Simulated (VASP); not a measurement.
**ZrPbO₃: Born-charge calculation (part 1 of 2)**

The run: Born-charge calculation of ZrPbO₃ (Pm-3m, 5 atoms in the cell). Method and program: Kohn-Sham DFT of a periodic cell, LDA, VASP PAW LDA potentials, recommended, no spin polarisation (VASP 6.6.1).

The structure derives from a Materials Project entry.

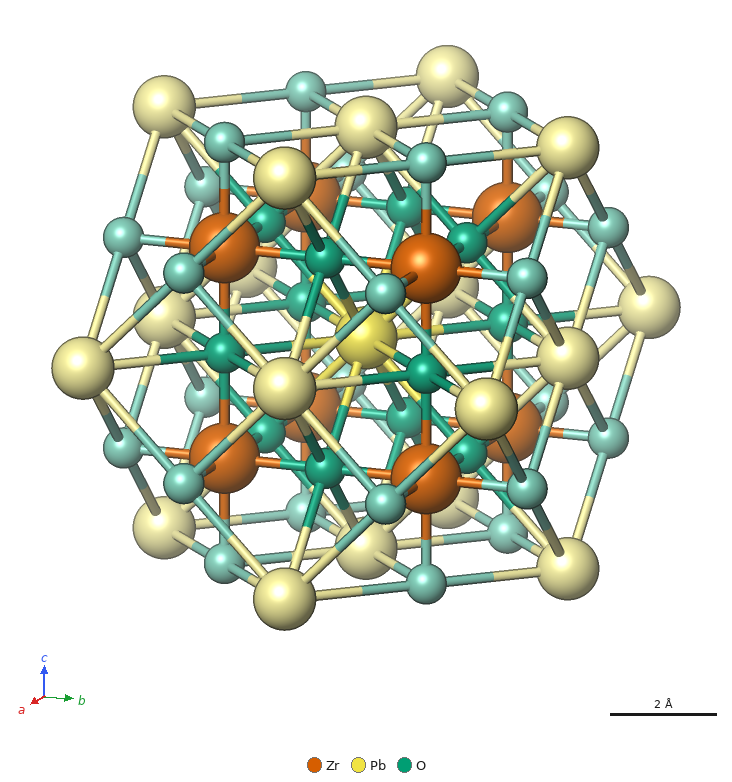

Fig. 1: The structure (ball-and-stick view of the cell of the calculation, seen slightly off an axis; neighbours outside the cell are drawn fainter).

**INCAR**
```
PREC = Accurate
ENCUT = 350
EDIFF = 1E-8
ISMEAR = 0
SIGMA = 0.02
LREAL = False
LASPH = True
NELM = 80
ALGO = Fast
ISIF = 2
LWAVE = False
LCHARG = False
LEPSILON = True
IBRION = 8
NSW = 1
```

**KPOINTS**
```
Automatic mesh
0
Gamma
  6 6 6
```

**POSCAR**
```
ZrPbO3
1.0
    4.1109300000      0.0000000000      0.0000000000
    0.0000000000      4.1109300000      0.0000000000
    0.0000000000      0.0000000000      4.1109300000
Zr Pb O
1 1 3
Direct
    0.0000000000      0.0000000000      0.0000000000
    0.5000000000      0.5000000000      0.5000000000
    0.5000000000      0.0000000000      0.0000000000
    0.0000000000      0.0000000000      0.5000000000
    0.0000000000      0.5000000000      0.0000000000
```

Run as:
```bash
cat potpaw_LDA.64/Zr_sv/POTCAR potpaw_LDA.64/Pb_d/POTCAR potpaw_LDA.64/O/POTCAR > POTCAR
mpirun -np 1 vasp_std > vasp.out
```

**OSZICAR**
```
N       E                     dE             d eps       ncg     rms          rms(c)
DAV:   1     0.457294823525E+03    0.45729E+03   -0.19006E+04  1040   0.149E+03
DAV:   2    -0.792925929356E+01   -0.46522E+03   -0.45309E+03  1252   0.448E+02
DAV:   3    -0.489035884798E+02   -0.40974E+02   -0.39926E+02  1220   0.145E+02
DAV:   4    -0.510321363957E+02   -0.21285E+01   -0.21254E+01  1864   0.305E+01
DAV:   5    -0.510640827831E+02   -0.31946E-01   -0.31937E-01  1268   0.300E+00    0.319E+01
RMM:   6    -0.433379352888E+02    0.77261E+01   -0.34185E+01  1129   0.291E+01    0.146E+01
RMM:   7    -0.433462122892E+02   -0.82770E-02   -0.41880E+00  1403   0.136E+01    0.802E+00
RMM:   8    -0.432771805125E+02    0.69032E-01   -0.10500E+00  1340   0.630E+00    0.877E-01
RMM:   9    -0.432956974694E+02   -0.18517E-01   -0.47294E-01  1501   0.348E+00    0.471E-01
RMM:  10    -0.433019152078E+02   -0.62177E-02   -0.11925E-01  1485   0.181E+00    0.274E-01
[... 332 further cycles ...]
RMM:  16    -0.362755473107E+00   -0.86417E-07   -0.52005E-07  7549   0.310E-04    0.539E-06
RMM:  17    -0.362755440972E+00    0.32135E-07    0.15230E-07  7438   0.286E-04    0.492E-06
RMM:  18    -0.362755463161E+00   -0.22189E-07   -0.32720E-07  7339   0.272E-04    0.276E-06
RMM:  19    -0.362755486126E+00   -0.22965E-07   -0.50239E-07  7454   0.263E-04    0.298E-06
RMM:  20    -0.362755493994E+00   -0.78684E-08   -0.69341E-07  7279   0.257E-04    0.223E-06
RMM:  21    -0.362755493634E+00    0.36032E-09   -0.55713E-07  6992   0.254E-04    0.293E-06
RMM:  22    -0.362755495960E+00   -0.23260E-08   -0.98151E-07  6994   0.252E-04    0.235E-06
RMM:  23    -0.362755477964E+00    0.17996E-07   -0.41083E-07  6943   0.251E-04    0.543E-06
RMM:  24    -0.362755475993E+00    0.19704E-08   -0.75551E-07  6826   0.249E-04    0.486E-06
RMM:  25    -0.362755468025E+00    0.79681E-08    0.71324E-08  6634   0.250E-04    0.654E-06
 Linear response finished
```

**Parts of OUTCAR**
```
PREC = Accurate
   ENCUT = 350
   EDIFF = 1E-8
   ISMEAR = 0
   LREAL = False
   LASPH = True
   NELM = 80
   ISIF = 2
   LEPSILON = True
   IBRION = 8
   NSW = 1

 ion  position               nearest neighbor table
   1  0.000  0.000  0.000-   3 2.06   4 2.06   5 2.06   4 2.06   5 2.06   3 2.06   2 3.56   2 3.56
                             2 3.56   2 3.56   2 3.56   2 3.56   2 3.56   2 3.56
   2  0.500  0.500  0.500-   3 2.91   4 2.91   5 2.91   3 2.91   5 2.91   3 2.91   4 2.91   3 2.91
                             4 2.91   5 2.91   5 2.91   4 2.91   1 3.56   1 3.56   1 3.56   1 3.56
   3  0.500  0.000  0.000-   1 2.06   1 2.06   2 2.91   2 2.91   2 2.91   2 2.91
   4  0.000  0.000  0.500-   1 2.06   1 2.06   2 2.91   2 2.91   2 2.91   2 2.91
   5  0.000  0.500  0.000-   1 2.06   1 2.06   2 2.91   2 2.91   2 2.91   2 2.91

  LATTYP: Found a simple cubic cell.
 ALAT       =     4.1109300000

  Lattice vectors:

 A1 = (   4.1109300000,   0.0000000000,   0.0000000000)
 A2 = (   0.0000000000,   4.1109300000,   0.0000000000)
 A3 = (   0.0000000000,   0.0000000000,   4.1109300000)

Analysis of symmetry for initial positions (statically):
=====================================================================
 Subroutine PRICEL returns:
 Original cell was already a primitive cell.

 Routine SETGRP: Setting up the symmetry group for a
 simple cubic supercell.

 Subroutine GETGRP returns: Found 48 space group operations
 (whereof 48 operations were pure point group operations)
 out of a pool of 48 trial point group operations.

The static configuration has the point symmetry O_h .

Analysis of symmetry for dynamics (positions and initial velocities):
=====================================================================
 Subroutine PRICEL returns:
 Original cell was already a primitive cell.

 Routine SETGRP: Setting up the symmetry group for a
 simple cubic supercell.

 Subroutine GETGRP returns: Found 48 space group operations
 (whereof 48 operations were pure point group operations)
 out of a pool of 48 trial point group operations.

The dynamic configuration has the point symmetry O_h .

 Subroutine INISYM returns: Found 48 space group operations
 (whereof 48 operations are pure point group operations),
 and found     1 'primitive' translations

----------------------------------------------------------------------------------------

                                     Primitive cell

  volume of cell :      69.4737

  direct lattice vectors                    reciprocal lattice vectors
     4.110930000  0.000000000  0.000000000     0.243253960  0.000000000  0.000000000
     0.000000000  4.110930000  0.000000000     0.000000000  0.243253960  0.000000000
     0.000000000  0.000000000  4.110930000     0.000000000  0.000000000  0.243253960

  length of vectors
     4.110930000  4.110930000  4.110930000     0.243253960  0.243253960  0.243253960

  position of ions in fractional coordinates (direct lattice)
     0.000000000  0.000000000  0.000000000
     0.500000000  0.500000000  0.500000000
     0.500000000  0.000000000  0.000000000
     0.000000000  0.000000000  0.500000000
     0.000000000  0.500000000  0.000000000

  ion indices of the primitive-cell ions
   primitive index   ion index
                 1           1
                 2           2
                 3           3
                 4           4
                 5           5

----------------------------------------------------------------------------------------

 KPOINTS: Automatic mesh

Automatic generation of k-mesh.
 Grid dimensions read from file:
 generate k-points for:    6    6    6

 Generating k-lattice:

  Cartesian coordinates                     Fractional coordinates (reciprocal lattice)
     0.040542327  0.000000000  0.000000000     0.166666667  0.000000000  0.000000000
     0.000000000  0.040542327  0.000000000     0.000000000  0.166666667  0.000000000
     0.000000000  0.000000000  0.040542327     0.000000000  0.000000000  0.166666667

  Length of vectors
     0.040542327  0.040542327  0.040542327

  Shift w.r.t. Gamma in fractional coordinates (k-lattice)
     0.000000000  0.000000000  0.000000000

 Subroutine IBZKPT returns following result:
 ===========================================

 Found     20 irreducible k-points:

 Following reciprocal coordinates:
            Coordinates               Weight
  0.000000  0.000000  0.000000      1.000000
  0.166667  0.000000  0.000000      6.000000
  0.333333  0.000000  0.000000      6.000000
  0.500000  0.000000  0.000000      3.000000
  0.166667  0.166667  0.000000     12.000000
  0.333333  0.166667  0.000000     24.000000
  0.500000  0.166667  0.000000     12.000000
  0.333333  0.333333  0.000000     12.000000
  0.500000  0.333333  0.000000     12.000000
  0.500000  0.500000  0.000000      3.000000
  0.166667  0.166667  0.166667      8.000000
  0.333333  0.166667  0.166667     24.000000
  0.500000  0.166667  0.166667     12.000000
  0.333333  0.333333  0.166667     24.000000
  0.500000  0.333333  0.166667     24.000000
  0.500000  0.500000  0.166667      6.000000
  0.333333  0.333333  0.333333      8.000000
  0.500000  0.333333  0.333333     12.000000
  0.500000  0.500000  0.333333      6.000000
  0.500000  0.500000  0.500000      1.000000
   k-points           NKPTS =     20   k-points in BZ     NKDIM =     20   number of bands    NBANDS=     26
   number of dos      NEDOS =    301   number of ions     NIONS =      5
   total plane-waves  NPLWV =  21952
   dimension x,y,z NGX =    28 NGY =   28 NGZ =   28
   dimension x,y,z NGXF=    56 NGYF=   56 NGZF=   56
   ions per type =               1   1   3
   NGX,Y,Z   is equivalent  to a cutoff of  11.32, 11.32, 11.32 a.u.
   NGXF,Y,Z  is equivalent  to a cutoff of  22.65, 22.65, 22.65 a.u.
 SYSTEM =  unknown system
   PREC   = accura    normal or accurate (medium, high low for compatibility)
   ISTART =      0    job   : 0-new  1-cont  2-samecut
   ICHARG =      2    charge: 1-file 2-atom 10-const
   ISPIN  =      1    spin polarized calculation?
   LNONCOLLINEAR =      F non collinear calculations
   LSORBIT =      F    spin-orbit coupling
   LASPH  =      T    aspherical Exc in radial PAW
   ENCUT  =  350.0 eV  25.72 Ry    5.07 a.u.   6.27  6.27  6.27*2*pi/ulx,y,z
   NELM   =     80;   NELMIN=  2; NELMDL= -5     # of ELM steps
   EDIFF  = 0.1E-07   stopping-criterion for ELM
   LREAL  =      F    real-space projection
   EDIFFG = 0.1E-06   stopping-criterion for IOM
   NSW    =      1    number of steps for IOM
   IBRION =      8    ionic relax: 0-MD 1-quasi-New 2-CG
   NFREE  =      0    steps in history (QN), initial steepest desc. (CG)
   ISIF   =      2    stress and relaxation
   ISYM   =      2    0-nonsym 1-usesym 2-fastsym
   POTIM  = 0.5000    time-step for ionic-motion
   TEBEG  =    0.0;   TEEND  =   0.0 temperature during run
   PSTRESS=    0.0 pullay stress
   NELECT =      44.0000    total number of electrons
   NUPDOWN=      -1.0000    fix difference up-down
   EMIN   =  10.00;   EMAX   =-10.00  energy-range for DOS
   EFERMI =   0.00;   METHOD = LEGACY
   ISMEAR =     0;   SIGMA  =   0.02  broadening in eV -4-tet -1-fermi 0-gaus
   EFERMI_NEDOS =   21; number of points for ismear=-14 and -15
   IALGO  =     68    algorithm
   IMIX   =      4    mixing-type and parameters
     AMIX     =   0.40;   BMIX     =  1.00
     AMIX_MAG =   1.60;   BMIX_MAG =  1.00
  volume/ion in A,a.u.               =      13.89        93.77
  Fermi-wavevector in a.u.,A,eV,Ry     =   1.405893  2.656753 26.892398  1.976535
  Thomas-Fermi vector in A             =   2.528308
   LORBIT       =      0    0 simple, 1 ext, 2 COOP (PROOUT), +10 PAW based schemes
   GGA     = CA    functional components
   LHFCALC =     F    Hartree Fock is set to
   AEXX    =    0.0000 exact exchange contribution
   IVDW    =     0    specifies the selected vdW correction
   LEPSILON=     T    determine dielectric tensor
   LRPA    =     F    only Hartree local field effects (RPA)
 non-spin polarized calculation
 RMM-DIIS sequential band-by-band and
 Gauss-broadening in eV      SIGMA  =   0.02
  energy-cutoff  :      350.00
  volume of cell :       69.47
 maximum number of plane-waves:      1064
 NGX is ok and might be reduce to    28
   NGX = 13   NGY = 13   NGZ = 13

--------------------------------------- Ionic step        1  -------------------------------------------

 number of electron      43.9999938 magnetization

 E-fermi :   5.6015     XC(G=0): -11.6109     alpha+bet :-13.8672

 val. band max:        5.4950052323   @ k =   0.5000   0.0000   0.0000
 cond. band min:       7.8534052620   @ k =   0.5000   0.0000   0.0000
 fundamental gap:      2.3584000297
 Fermi energy:         5.6014740613

 k-point     1 :       0.0000    0.0000    0.0000
  band No.  band energies     occupation
      1     -40.9294      2.00000
      2     -19.3390      2.00000
      3     -19.3390      2.00000
      4     -19.3390      2.00000
      5     -11.1570      2.00000
      6     -10.7488      2.00000
      7     -10.7488      2.00000
      8     -10.0887      2.00000
      9     -10.0887      2.00000
     10     -10.0887      2.00000
     11      -9.8864      2.00000
     12      -9.8864      2.00000
     13      -0.6791      2.00000
     14       2.8536      2.00000
     15       2.8536      2.00000
     16       2.8536      2.00000
     17       4.3749      2.00000
     18       4.3749      2.00000
     19       4.3749      2.00000
     20       5.0989      2.00000
     21       5.0989      2.00000
     22       5.0989      2.00000
     23       9.1825      0.00000
     24       9.1825      0.00000
     25       9.1825      0.00000
     26      12.0620      0.00000

 k-point     2 :       0.1667    0.0000    0.0000
  band No.  band energies     occupation
      1     -40.9282      2.00000
      2     -19.4255      2.00000
      3     -19.3369      2.00000
      4     -19.3369      2.00000
      5     -11.0390      2.00000
      6     -10.7029      2.00000
      7     -10.5821      2.00000
      8     -10.0942      2.00000
      9     -10.0942      2.00000
     10     -10.0881      2.00000
     11      -9.9351      2.00000
     12      -9.8303      2.00000
     13      -0.9557      2.00000
     14       2.8693      2.00000
     15       2.8693      2.00000
     16       3.0588      2.00000
     17       4.1979      2.00000
     18       4.1979      2.00000
     19       4.3083      2.00000
     20       4.4482      2.00000
     21       5.0593      2.00000
     22       5.0593      2.00000
     23       9.1933      0.00000
     24       9.7269      0.00000
     25       9.7269      0.00000
     26      10.7419      0.00000

 k-point     3 :       0.3333    0.0000    0.0000
  band No.  band energies     occupation
      1     -40.9258      2.00000
      2     -19.5891      2.00000
      3     -19.3330      2.00000
      4     -19.3330      2.00000
      5     -10.8973      2.00000
      6     -10.5889      2.00000
      7     -10.2756      2.00000
      8     -10.1056      2.00000
      9     -10.1056      2.00000
     10     -10.0868      2.00000
     11     -10.0577      2.00000
     12      -9.5579      2.00000
     13      -1.4009      2.00000
     14       2.1695      2.00000
     15       2.8363      2.00000
     16       2.8363      2.00000
     17       3.9536      2.00000
     18       3.9536      2.00000
     19       4.1745      2.00000
     20       4.7985      2.00000
     21       5.0451      2.00000
     22       5.0451      2.00000
     23       8.8773      0.00000
     24       9.2149      0.00000
     25      10.5284      0.00000
     26      10.5284      0.00000

 k-point     4 :       0.5000    0.0000    0.0000
  band No.  band energies     occupation
      1     -40.9246      2.00000
      2     -19.6668      2.00000
      3     -19.3312      2.00000
      4     -19.3312      2.00000
      5     -10.8415      2.00000
      6     -10.5073      2.00000
      7     -10.1951      2.00000
      8     -10.1454      2.00000
      9     -10.1111      2.00000
     10     -10.1111      2.00000
     11     -10.0863      2.00000
     12      -9.3063      2.00000
     13      -1.5872      2.00000
     14       1.4997      2.00000
     15       2.7855      2.00000
     16       2.7855      2.00000
     17       3.8841      2.00000
     18       3.8841      2.00000
     19       4.1078      2.00000
     20       5.0494      2.00000
     21       5.0494      2.00000
     22       5.4950      2.00000
     23       7.8534      0.00000
     24       9.2263      0.00000
     25      10.6394      0.00000
     26      10.6394      0.00000

 k-point     5 :       0.1667    0.1667    0.0000
  band No.  band energies     occupation
      1     -40.9270      2.00000
      2     -19.4250      2.00000
      3     -19.4215      2.00000
      4     -19.3348      2.00000
      5     -10.9247      2.00000
      6     -10.5729      2.00000
      7     -10.5123      2.00000
      8     -10.0952      2.00000
      9     -10.0929      2.00000
     10     -10.0922      2.00000
     11      -9.9110      2.00000
     12      -9.8356      2.00000
     13      -1.1639      2.00000
     14       2.8032      2.00000
     15       2.9111      2.00000
     16       3.1637      2.00000
     17       3.8230      2.00000
     18       4.0346      2.00000
     19       4.1499      2.00000
     20       4.5283      2.00000
     21       4.7098      2.00000
     22       4.9871      2.00000
     23       9.6696      0.00000
     24       9.8366      0.00000
     25       9.9529      0.00000
     26      10.8853      0.00000

 [... the levels of 14 k-points are left out ...]

 k-point    20 :       0.5000    0.5000    0.5000
  band No.  band energies     occupation
      1     -40.9152      2.00000
      2     -19.6446      2.00000
      3     -19.6446      2.00000
      4     -19.6446      2.00000
      5     -10.3234      2.00000
      6     -10.3234      2.00000
      7     -10.3234      2.00000
      8     -10.0527      2.00000
      9     -10.0527      2.00000
     10      -9.0703      2.00000
     11      -9.0703      2.00000
     12      -9.0703      2.00000
     13      -0.4523      2.00000
     14       0.6794      2.00000
     15       0.6794      2.00000
     16       0.6794      2.00000
     17       1.4460      2.00000
     18       1.4460      2.00000
     19       1.9068      2.00000
     20       5.3949      2.00000
     21       5.3949      2.00000
     22       5.3949      2.00000
     23      11.2397      0.00000
     24      11.2397      0.00000
     25      11.2397      0.00000
     26      12.9310      0.00000

  FORCE on cell =-STRESS in cart. coord.  units (eV):
  Direction    XX          YY          ZZ          XY          YZ          ZX
  --------------------------------------------------------------------------------------
  -------------------------------------------------------------------------------------
  Total       -5.5655354     -5.5655354     -5.5655354     -0.0000000     -0.0000000     -0.0000000
  in kB     -128.3504171   -128.3504171   -128.3504171     -0.0000000     -0.0000000     -0.0000000
  external PRESSURE =    -128.3504171 kB  Pullay stress =       0.0000000 kB

 VOLUME and BASIS-vectors are now :
 -----------------------------------------------------------------------------
  energy-cutoff  :      350.00
  volume of cell :       69.47
      direct lattice vectors                 reciprocal lattice vectors
     4.110930000  0.000000000  0.000000000     0.243253960  0.000000000  0.000000000
     0.000000000  4.110930000  0.000000000     0.000000000  0.243253960  0.000000000
     0.000000000  0.000000000  4.110930000     0.000000000  0.000000000  0.243253960

 POSITION                                       TOTAL-FORCE (eV/Angst)
```

The VASP run behind this (5 atoms in its input) took 10 min of wall time on one MPI rank of Intel Xeon Platinum 8488C (Sapphire Rapids). The host was shared, so the time is rough.
